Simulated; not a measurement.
# TaCuN2: other elements on the same sites

Aim: put other elements on the sites of TaCuN2 (N → C; Cu → Ni), relax each crystal within the symmetry of the start, and see how size, gap and stability follow.

Method: DFT r2SCAN, scalar-relativistic, plane waves, PAW.

3 further runs of the same task are left out: 3 set aside as unsound or not needed. Runs told in other sessions of the task aren't counted.

## 1. The starting structure

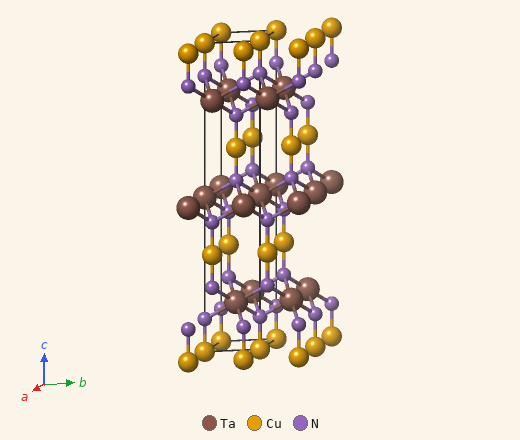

Start, viewed slightly off an axis; tantalum brown, copper amber, nitrogen purple. 2×2×1 cells are drawn. Atoms on the faces are drawn again on the opposite ones. The cell drawn here is the conventional one.

As a file:

```
CELL_PARAMETERS angstrom
1.56959 0.90621 5.79608
-1.56959 0.90621 5.79608
0.00000 -1.81241 5.79608
ATOMIC_POSITIONS crystal
Ta 0.50000 0.50000 0.50000
Cu 0.00000 0.00000 0.00000
N 0.10611 0.10611 0.10611
N 0.89389 0.89389 0.89389
```

This cell was relaxed beforehand with the same method: volume 12.37 Å³/atom, gap on the mesh 0.75 eV.

## 2. Band edges over the zone

Input file input.yaml:

```yaml
crystal:
  lattice:
    - [1.5695940509, 0.9062055478, 5.7960800317]
    - [-1.5695940509, 0.9062055478, 5.7960800317]
    - [0.0, -1.8124110956, 5.7960800317]
  atoms:
    - { symbol: Ta, position: [0.5, 0.5, 0.5] }
    - { symbol: Cu, position: [0.0, 0.0, 0.0] }
    - { symbol: "N", position: [0.1061129121, 0.1061129121, 0.1061129121] }
    - { symbol: "N", position: [0.8938870879, 0.8938870879, 0.8938870879] }
basis:
  ecutwfc: 500
kpoints:
  mp_grid: { grid: [12, 12, 12] }
  band_path: { path: [VBM, CBM], npoints: 2 }
hamiltonian:
  xc: r2scan
scf:
  occupations: { method: gaussian, width: 0.02 }
output:
  forces: true
  stress: true
  eigenvalues: true
checkpoint:
  read: start.run
  write: ck
  compress: false
  write_wavefunctions: false
  write_every: 100000
```

On the command line:

```
$ dft run input.yaml --threads 1 --pin off --max-ram 2560MiB --backend cpu --events-out ev --progress --plain --runs-dir out
```

Log:

```text
Warning: checkpoint.read: basis.fft_grid_basis: the saved state records [[1, -1, 0], [0, 1, 0], [0, -1, 1]]; without it this run's FFT boxes would lie on [[1, 0, -1], [0, 1, -1], [0, 0, 1]]; this run lays them on the saved basis, on which the saved density and orbitals are stored
Warning: RAYON_NUM_THREADS=1 ignored (pool sized by the plan → 1); use --threads N
Engine: dft, aarch64-unknown-linux-gnu
Pseudopotentials: kind: paw
Pseudopotential: Ta, paw, valence charge 13, recommended cutoff 500 eV (meta_gga), Ta.paw
Pseudopotential: Cu, paw, valence charge 19, recommended cutoff 500 eV (meta_gga), Cu.paw
Pseudopotential: N, paw, valence charge 5, recommended cutoff 500 eV (meta_gga), N.paw
Functional definition: r2SCAN
  parameter k0 = 0.174
  parameter k1 = 0.065
  parameter a1 = 4.9479
  exchange = r2scan_x(k0 = k0, k1 = k1, a1 = a1)
  correlation = r2scan_c
Crystal: 4 atoms, lattice volume = 49.465 Å³
Basis set: ecut = 500 eV, 1257 PW (Γ), FFT grids on a1−a2, a2, −a2+a3, exchange–correlation on 96×180×96 points (64 copies of the dense FFT grid, shifted against one another)
Bands: 26, of which v1, the nominal top of the filled ones, is band 21 counted from 1 (20 counted from 0)
Symmetry: 12 space group operations
Space group: R-3m (ITA 166), of the structure as read, at distance tolerance 3.7e-5 Å
k-points: 189 of 1728
Non-local potential: Ta, projectors of the file, l = 0: 3, l = 1: 2, l = 2: 2, l = 3: 1
Non-local potential: Cu, projectors of the file, l = 0: 3, l = 1: 2, l = 2: 3, l = 3: 1
Non-local potential: N, projectors of the file, l = 0: 2, l = 1: 2, l = 2: 1
PAW form: soft (Blöchl's): semilocal exchange-correlation on the pseudo side does not see the compensation charge
PAW frozen core: Ta, regenerated for the run's functional (the file was generated under x = pbe(κ = 0.804, μ = 0.2195149727645171), c = pbe(β = 0.06672455060314922))
PAW frozen core: Cu, regenerated for the run's functional (the file was generated under x = pbe(κ = 0.804, μ = 0.2195149727645171), c = pbe(β = 0.06672455060314922))
PAW frozen core: N, regenerated for the run's functional (the file was generated under x = pbe(κ = 0.804, μ = 0.2195149727645171), c = pbe(β = 0.06672455060314922))
PAW one-centre angular grid: Ta, 590 points (default); XC on 160 Gauss nodes
PAW one-centre angular grid: Cu, 590 points (default); XC on 160 Gauss nodes
PAW one-centre angular grid: N, 302 points (default); XC on 160 Gauss nodes
Initial density: read from a saved state, or passed on in memory by an earlier SCF of this step, an earlier step, the calling program or the single point that the run made first
Stability of the state it starts from, as read at its close in the unpolarized treatment: not read negative (Ritz values of 1 − χ₀K, real part plus size of imaginary part, from 1.0 to 1.6, by its mixing steps under the symmetry group of the SCF that read it)
Initial wavefunctions: pseudopotential atomic-orbital guess
Functional: x = r2scan, c = r2scan; τ floored in thin density (d = 2e-4 eV/Å³)
iter 1 solved again at ethr=8.36e-8 eV; its pass at ethr=3.10e-3 eV (dr2=3.51e-5 eV) is discarded
SCF iter   1: F=—  HF=-17347.987964 eV  |F-HF|=—  |Δ(HF+E_count)|=         —  Δρ=8.31e-7  dr2=2.33e-10  dr2_τ=6.94e-11  ethr=8.36e-8  ⟨swp⟩=3.6  Hψ=33717  notcnv=0
eigensolver tolerance schedule: the retry pair's looser diagonalisation over-reported the residual by 151018.88 of it (diagonalisation noise at an unbounded share of the residual, at the tolerance the schedule requests for it); recorded, not acted on — ethr = c·dr2/N_el stays at c = 1.0e-1
preconditioner: auto → none  [insulator: Δε(μ)=0.747 eV  Ē_g=9.042 eV  σ=0.020 eV  W_gap=1.00  n_scr=16 (ndim 8)  ℏωp=26.9 eV  f_vac=0.002  D(μ)=0.00/eV (n_scr^D=0)  ε∞_Penn≈9.9]
SCF iter   2: F=-17347.987964 eV  HF=-17347.987964 eV  |F-HF|=2.76e-10  |Δ(HF+E_count)|=   3.87e-8  Δρ=8.58e-7  dr2=3.83e-10  dr2_τ=1.22e-10  ethr=1.00e-12  ⟨swp⟩=6.9  Hψ=20999  notcnv=0
SCF 1 converged in 2 iterations: F = -17347.987964 eV  dr2 = 3.83e-10
NSCF: frozen V_eff on 32 k-points
NSCF: frozen V_eff on 32 k-points
NSCF: frozen V_eff on 32 k-points
NSCF: frozen V_eff on 27 k-points
NSCF: frozen V_eff on 9 k-points
NSCF: frozen V_eff on 28 k-points
NSCF: frozen V_eff on 31 k-points
NSCF: frozen V_eff on 14 k-points
NSCF: frozen V_eff on 24 k-points
NSCF: frozen V_eff on 4 k-points
NSCF: frozen V_eff on 3 k-points
SCF converged after 2 iterations
Free energy (F): -17347.987964 eV
Harris-Foulkes:  -17347.987964 eV  (|F-HF|=2.76e-10)
Internal energy: -17347.987964 eV  (E = F + TS)
E sigma→0 (E₀):  -17347.987964 eV
Fermi energy:    13.213561 eV
--- Per-component energies (eV) ---
  E_band       = -614.485591
  E_kinetic    = 927.523563
  E_local      = -6088.741316  (includes V_loc(G=0)·N_el)
  E_nonlocal   = 503.278021
  E_hartree    = 2591.523609
  E_xc         = -406.530862
  E_vxc        = -513.497562  (∫ρ·V_xc dr)
  E_paw        = -10361.339646  (= ΣΔE_a)
  E_vpaw       = -655.409764  (= ΣTr[D̂ρ^β])
  E_aug_tail   = 0.000287  (compensation charges beyond the density's cutoff)
  E_vtau       = 29.314468  (kinetic-family band-sum trace: ∫τ·v_τ [+ j·A + Jᵃ·Aᵃ] dr)
  E_ewald      = -4512.585102
  E_core_change = -1.116517  (= ΣΔE_core)
  E_smearing   = -0.000000  (= −TS)
  E_closure    = -0.000000  (closes the sum)
  Σ components = -17347.987964   (vs F -17347.987964, Δ=0.00e0)
--- Forces (eV/Å), atoms counted from 1 ---
  atom   1  Ta     0.00000000    -0.00000000    -0.00000000
  atom   2  Cu     0.00000000    -0.00000000    -0.00000000
  atom   3  N     -0.00000000     0.00000000     0.00061836
  atom   4  N      0.00000000    -0.00000000    -0.00061836
  max |Σ_I F_I| component: 1.85e-17 eV/Å
--- Stress (GPa, compression-positive) ---
       -0.006973       0.000000       0.000000
        0.000000      -0.006973      -0.000000
        0.000000      -0.000000      -0.006545
  P = ⅓ Tr σ = -0.0068 GPa (-0.068 kbar)
--- Band table (eV; the first three rows and the last of 189) ---
  k-point 0: bands = ["-102.7575", "-58.7827", "-58.5018", "-58.5018", "-57.9142", "-23.8226", "-23.4897", "-23.4897", "-4.3774", "-1.6299", "5.0223", "7.1343", "7.1343", "9.5062", "10.2825", "10.9115", "10.9115", "11.0841", "11.0841", "11.7200", "11.7200", "14.3206", "14.3206", "14.7490", "17.5978", "20.9706"]
  k-point 1: bands = ["-102.7574", "-58.7827", "-58.5021", "-58.5019", "-57.9118", "-23.8145", "-23.5344", "-23.4991", "-4.2437", "-1.7084", "5.1542", "7.0300", "7.2290", "9.5020", "10.4125", "10.8683", "10.9232", "11.0385", "11.1415", "11.3109", "11.5165", "14.4706", "14.6642", "14.8198", "17.7290", "20.2028"]
  k-point 2: bands = ["-102.7574", "-58.7826", "-58.5032", "-58.5021", "-57.9053", "-23.7924", "-23.6545", "-23.5245", "-3.8750", "-1.9143", "5.5278", "6.8618", "7.4794", "9.2545", "10.2805", "10.6322", "10.6755", "10.9917", "11.0412", "11.4022", "11.4700", "14.5910", "15.0658", "15.3600", "17.9571", "19.6310"]
  k-point 188: bands = ["-102.7575", "-58.7827", "-58.5018", "-58.5018", "-57.9142", "-23.8231", "-23.4897", "-23.4897", "-4.1919", "-2.0310", "6.3458", "7.2729", "7.2729", "8.2327", "9.5817", "10.0871", "10.0871", "10.9221", "10.9221", "12.8400", "12.8400", "14.2618", "14.2618", "16.1776", "17.9036", "20.2518"]
```

It took 32 s on 1 thread of Arm Neoverse V2, shared host; peak memory 0.6 GiB.

start.run is the saved state of the run that this one goes on from.

The edges found: valence top at (0.500, 0.500, 0.500), conduction bottom at (0.000, 0.000, 0.500), gap 0.747 eV.

## 3. Swap N → C

The start of TaCuC2: fractional positions of relaxed TaCuN2, cell scaled by 1.015, a guess from tabulated radii.

## 4. A first look at the start (TaCuC2)

Input file input.yaml:

```yaml
crystal:
  lattice:
    - [1.5926341946, 0.919507781, 5.8811609586]
    - [-1.5926341946, 0.919507781, 5.8811609586]
    - [0.0, -1.8390155619, 5.8811609586]
  atoms:
    - { symbol: Ta, position: [0.5, 0.5, 0.5] }
    - { symbol: Cu, position: [0.0, 0.0, 0.0] }
    - { symbol: C, position: [0.1061129121, 0.1061129121, 0.1061129121] }
    - { symbol: C, position: [0.8938870879, 0.8938870879, 0.8938870879] }
basis:
  ecutwfc: 500
kpoints:
  mp_grid: { grid: [6, 6, 6] }
hamiltonian:
  xc: r2scan
scf:
  occupations: { method: gaussian, width: 0.1 }
output:
  forces: true
  stress: true
  eigenvalues: true
```

On the command line:

```
$ dft run input.yaml --threads 1 --pin off --max-ram 2560MiB --backend cpu --events-out ev --progress --plain --runs-dir out
```

Log (excerpt; [...] marks lines left out):

```text
Warning: RAYON_NUM_THREADS=1 ignored (pool sized by the plan → 1); use --threads N
[...]
[... 3 set-up lines as earlier in the session ...]
Pseudopotential: C, paw, valence charge 4, recommended cutoff 500 eV (meta_gga), C.paw
[... 1 set-up line as earlier in the session ...]
[...]
Crystal: 4 atoms, lattice volume = 51.676 Å³
[...]
  atom   1  Ta    -0.00000000     0.00000000     0.00000000
  atom   2  Cu    -0.00000000     0.00000000     0.00000000
  atom   3  C     -0.00000000    -0.00000000    -1.03973160
  atom   4  C      0.00000000     0.00000000     1.03973160
[...]
--- Stress (GPa, compression-positive) ---
        8.556145       0.000000       0.000000
        0.000000       8.556145      -0.000000
        0.000000      -0.000000       1.083705
  P = ⅓ Tr σ = 6.0653 GPa (60.653 kbar)
--- Band table (eV; the first three rows and the last of 32) ---
[... band rows left out ...]
[...]
```

It took 5.8 s on 1 thread of Arm Neoverse V2, shared host; peak memory 0.46 GiB.

Read-out: pressure 6.1 GPa, largest force 1.04 eV/Å, gap on this mesh none (metal). Stress or forces are large, so a loose relaxation on a coarse mesh comes first.

(Continued in part 2 of 4.)
